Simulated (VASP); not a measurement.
# BaTiO₃: absorption with the interaction of electron and hole

Barioperovskite (BaTiO₃), space group Amm2 (No. 38); a = 3.986 Å, b = 5.674 Å and c = 5.690 Å. VASP solved the Bethe–Salpeter equation on G₀W₀ levels that start from LDA, with 4 filled and 4 empty bands. The dashed curve leaves the interaction of electron and hole out. All lines were widened by a Gaussian of 0.66 eV.

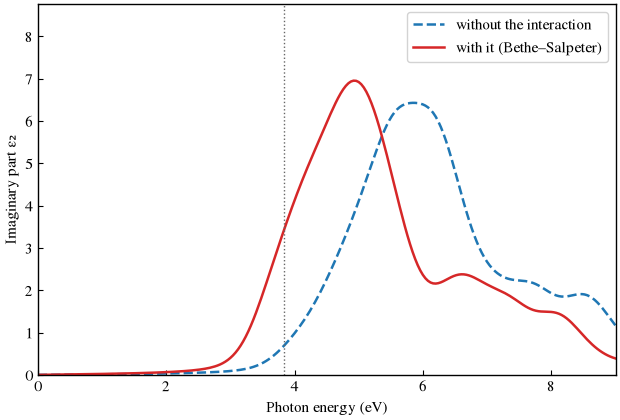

The dotted line marks the smallest vertical gap on the mesh, 3.84 eV. The run's lowest bright exciton lies at 3.54 eV, 0.30 eV below that gap: an electron and a hole bound to each other. The wide lines of the plot merge it with its neighbours. The interaction adds strength to the first part of the spectrum. The tallest peak lies at 4.9 eV with the interaction and at 5.8 eV without.

On a mesh of 6 × 6 × 6 k-points a binding energy isn't settled, but the trend is clear. Only the bands nearest the gap take part, so both curves lack strength, most of all at high energy. Spin–orbit coupling isn't included.

Values given without a source come from calculations.

Measured cost of this study's runs, whether or not they are used above (VASP, LDA, BaTiO3, 5 atoms, k-mesh 6×6×6, cutoff 440 eV), all on 8 MPI ranks of AMD EPYC 9R45 (Zen 5), shared host:

| run | bands | screening cutoff | runs | wall time |
| --- | --- | --- | --- | --- |
| SCF and bands | – | – | 1 | 17 s |
| empty bands | – | – | 1 | 30 s |
| ALGO = BSE | 152 | 100 eV | 2 | 9 to 40 s each |

Each time is that of one step. Some steps read the files of earlier runs, which need not all be listed here.
